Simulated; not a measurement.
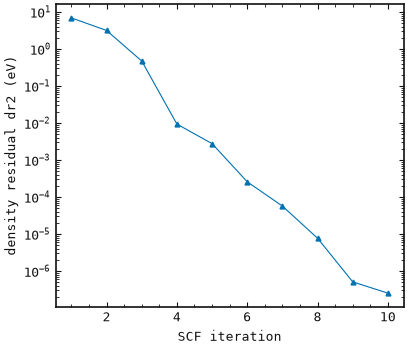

The plot shows the SCF iterations of a calculation: density residual dr2.

Te2Mo (6 atoms in the cell), run with an electronic-structure code.

```
crystal:
  lattice:
    - [3.5569773626, 0.0, 0.0]
    - [-1.7784886813, 3.0804327567, 0.0]
    - [0.0, 0.0, 15.2117623033]
  atoms:
    - { symbol: Te, position: [0.3333333333, 0.6666666667, 0.6311544454] }
    - { symbol: Te, position: [0.6666666667, 0.3333333333, 0.1311544454] }
    - { symbol: Te, position: [0.3333333333, 0.6666666667, 0.8688455546] }
    - { symbol: Te, position: [0.6666666667, 0.3333333333, 0.3688455546] }
    - { symbol: Mo, position: [0.3333333333, 0.6666666667, 0.25] }
    - { symbol: Mo, position: [0.6666666667, 0.3333333333, 0.75] }
basis:
  xc_grid: 4
kpoints:
  mp_grid: { grid: [12, 12, 2] }
hamiltonian:
  xc: pbe
  hubbard: { sites: [{ species: Mo, l: d, u_eff: 5.0 }], double_counting: amf }
  pseudopotentials: { kind: nc, accuracy: standard }
scf:
  occupations: { method: gaussian, width: 0.02 }
output:
  forces: true
  eigenvalues: true
  stress: true
```

Command:
```bash
dft run input.yaml --threads 1 --pin off --max-ram 2560MiB --backend cpu --events-out ev --progress --plain --runs-dir out
```

> Did the calculation converge?

It did not finish: the time limit cut it off after 10 iterations. The residual is still falling at the last step (down to 2.5 × 10⁻⁷).

> What is the residual at the start and at the end?

It starts near 7 and ends near 3 × 10⁻⁷ eV.
